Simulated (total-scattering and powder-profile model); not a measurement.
# What X-rays and neutrons weigh differently in CoBiO₃

CoBiO₃ in the tetragonal space group P4mm, a = 3.724 Å and c = 4.021 Å (computed by DFT). Both functions were computed from this structure, cut at Q = 25 Å⁻¹.

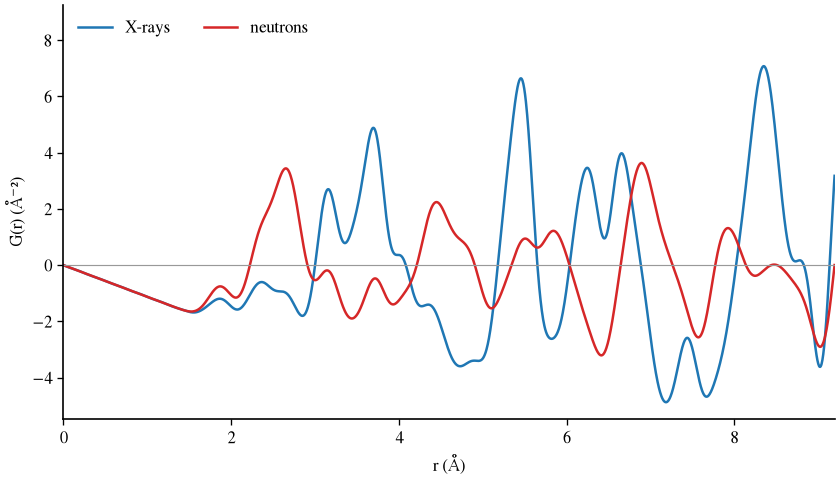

Every pair of atoms contributes at the same distance to both curves, but not with the same weight, since it counts by the product of what both atoms scatter. Bi–Bi pairs, nearest at 3.72 Å, have a weight of 9.59 with X-rays and 2.25 with neutrons (1 would be a pair of average scatterers). X-rays weigh atoms by their electrons (Bi 83, Co 27 and O 8), neutrons by nuclear scattering lengths (Bi 8.5 fm, Co 2.5 fm and O 5.8 fm).
